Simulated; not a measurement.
# Single-point calculation, with input and output: SnH$_{2}$I (charge +1)

System: SnH$_{2}$I, charge +1, SMILES [SnH2+][I].
Method: RKS wB97M-V/def2-TZVPP.

The geometry is a minimum found at another level. The geometry comes from this level: PBE0-D4/def2-TZVP.

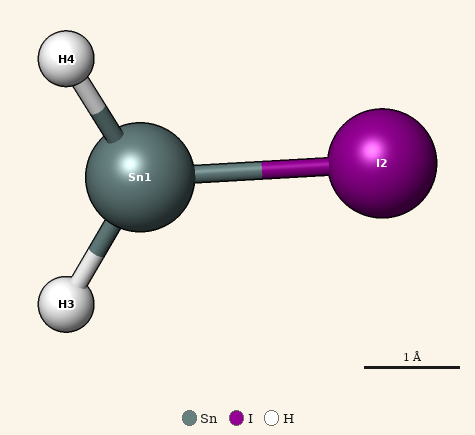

**Figure 1.** The structure (ball-and-stick view, seen at a tilt; atoms are numbered from 1 in the order of the input). Sticks mark near contacts. Bond lengths as drawn: H–Sn 1.69 Å and I–Sn 2.56 Å.

Results in brief:

- outcome: converged
- total energy: −13955.6602 eV
- SCF solution under orbital rotations: stable
- hardware: 2 threads of AMD EPYC, 23 GiB of memory available, shared host
- wall time: 4.4 s (CPU time 8.2 s)
- peak memory: 0.33 GiB

The input:
```yaml
crystal:
  periodic: [false, false, false]
  atoms:
    - {symbol: Sn, position_ang: [-0.199165, -0.075998, -0.128185]}
    - {symbol: I, position_ang: [1.853714, 0.707357, 1.193082]}
    - {symbol: H, position_ang: [-0.996863, 1.062526, -1.086078]}
    - {symbol: H, position_ang: [-0.657687, -1.693885, 0.021181]}
basis:
  gaussian: {orbitals: def2-TZVPP}
total_charge: 1
hamiltonian: {xc: {name: wB97M-V}}
```

Launch command:
```bash
dft run in.yaml --threads 2 --pin off --events-out ev --progress --plain --max-ram 4352MiB
```

The program's output:
```
Functional definition: wB97M-V
  name "wB97M-V"
  cite "Mardirossian & Head-Gordon, J. Chem. Phys. 144, 214110 (2016) doi:10.1063/1.4952647"
  cite "Becke, J. Chem. Phys. 107, 8554 (1997) doi:10.1063/1.475007"
  cite "Vydrov & Van Voorhis, J. Chem. Phys. 133, 244103 (2010) doi:10.1063/1.3521275"
  # Of w^i u^j: cxij and so on, Table III.
  parameter omega = 0.3/bohr
  parameter cx = 0.15
  parameter cx01 = 1.007
  parameter cx10 = 0.259
  parameter css00 = 0.443
  parameter css04 = -1.437
  parameter css10 = -4.535
  parameter css20 = -3.390
  parameter css43 = 4.278
  parameter cos00 = 1.000
  parameter cos10 = 1.358
  parameter cos20 = 2.924
  parameter cos21 = -8.812
  parameter cos60 = -1.390
  parameter cos61 = 9.142
  parameter b = 6.0
  parameter c = 0.01
  gx(w, u) = 1 - cx + cx01*u + cx10*w
  gss(w, u) = css00 + css04*u^4 + css10*w + css20*w^2 + css43*w^4*u^3
  gos(w, u) = cos00 + cos10*w + (cos20 + cos21*u)*w^2 + (cos60 + cos61*u)*w^6
  exchange = spin_sum(e_x_unif_sr(omega)*gx(b97_w, b97_u_x)) + cx*exact_x_sr(omega) + exact_x_lr(omega)
  correlation = spin_sum(e_c_pw_mod_same_spin*gss(b97_w, b97_u_same))
      + integral(e_c_pw_mod_opposite_spin*gos(b97_w_opposite, b97_u_opposite)) + vv10(b, c)
939 factors; their error is unknown
198 factors; integrals over basis functions are off by at most 6.2e-5 eV
mean field evaluation 1: about -13954.0762 eV, gradient 2.0e1 eV
mean field evaluation 2: about -13954.6798 eV, gradient 1.9e1 eV
mean field evaluation 4: about -13955.4510 eV, gradient 8.9e-1 eV
mean field evaluation 8: about -13955.6601 eV, gradient 8.4e-2 eV
mean field evaluation 16: about -13955.6602 eV, gradient 4.5e-5 eV
mean field -13955.66015946 eV, -512.8610513738 hartree, gradient 4.5e-5 eV, S^2 0.000000; 0 other end points of the search recorded, 0 dependent functions left out
reference -13955.66020437 eV, -512.8610530242 hartree; 24, 24 occupied and 104, 104 virtual orbitals, 939 factors
Total energy: -13955.66020437 eV, -512.8610530242 hartree
```
